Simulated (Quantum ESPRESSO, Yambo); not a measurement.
In doubt: a PseudoDojo file used here is known to give poor structures and forces, which bears on pressures, cells, forces and phonons.

A series of runs on CuI (Marshite).

The database entry behind the starting cell differs from later determinations by our own check (about 0.15 % long (mineral sample)), so it need not match the best structure at ambient conditions.

```xyz
2
Lattice="0.0000 3.0315 3.0315 3.0315 0.0000 3.0315 3.0315 3.0315 0.0000" Properties=species:S:1:pos:R:3 pbc="T T T"
Cu    1.5157    1.5157    1.5157
I     0.0000    0.0000    0.0000
```

The cell and positions come from the Crystallography Open Database and are kept as given unless a step says otherwise. Spin-orbit coupling is left out unless a run names it.

Binding of the lowest exciton below the direct gap on several meshes. The term is the screened Coulomb energy of one cell of the mesh. Program: Yambo 5.3.0.

| run | mesh cell's Coulomb term (eV) | binding (eV) |
| --- | --- | --- |
| 10×10×10 | 0.1745 | 0.156 |
| 8×8×8 | 0.2125 | 0.189 |
| 4×4×4 | 0.2821 | 0.253 |

Question: Fit the values against the mesh cell's Coulomb term by a straight line and predict the withheld run, 6×6×6 (mesh cell's Coulomb term = 0.2596). How good is the prediction?

Least squares: the means are x = 0.223 and y = 0.199 eV; Σ(x − x̄)(y − ȳ) = 0.005363 and Σ(x − x̄)² = 0.005959, so the slope is 0.8999.

binding: -0.002 +0.8999 x eV, with an r.m.s. residual of 0.000 eV. It predicts 0.232 eV; the run gave 0.231 eV, a miss of −0.001 eV, 1 % of the range of the series. The prediction is good.

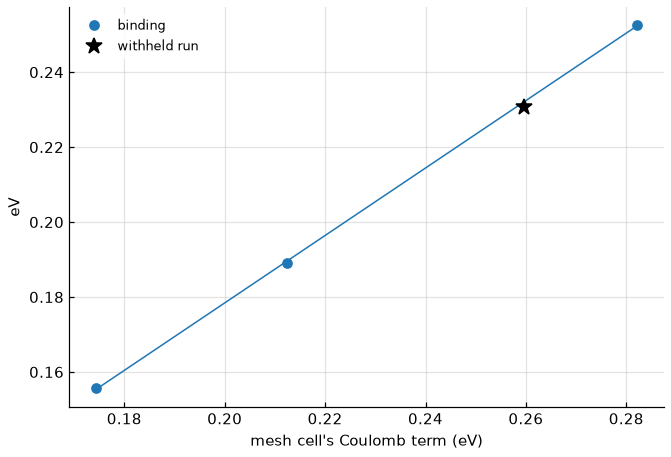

The fit and the withheld run.

The binding follows the mesh's own term while the mesh is too coarse to resolve the exciton, and levels off only beyond that, so no converged binding can be read from this line.

Limits: not at the basis limit; d shell near the gap, gap tends to lie low; no spin-orbit coupling.

Measured cost of this study's runs, whether or not they are used above (PBE, CuI, 2 atoms, cutoff 84 Ry), all on 4 MPI ranks of Arm Neoverse V1, shared host:

| program | run | k-mesh | bands | wall time |
| --- | --- | --- | --- | --- |
| Quantum ESPRESSO's pw.x | SCF | 6×6×6 | – | 12 s |
| Quantum ESPRESSO's pw.x | states at fixed density | 6×6×6 | 35 | 4.7 s |
| Quantum ESPRESSO's pw.x | states at fixed density | 8×8×8 | 35 | 8.5 s |
| Quantum ESPRESSO's pw.x | states at fixed density | 10×10×10 | 35 | 12 s |

Each time is that of one step. Some steps read the files of earlier runs, which need not all be listed here.

[Paths, hosts, dates, memory and timing lines, banners, echoed tables and standing remarks are left out of the program output.]

[Logs are printed without paths, hosts, clocks, repeated set-up lines and the standing remarks that a program may print on its own settings, such as how far it seeks lower states.]

[Runs of the session that timed out or met a known fault of the program may be left out.]

[Hosts, paths, dates, database ids (printed as entryN), source tags and the programs' standing remarks are cut or masked in the printed files.]

[This study's Quantum ESPRESSO runs used version 7.5.]
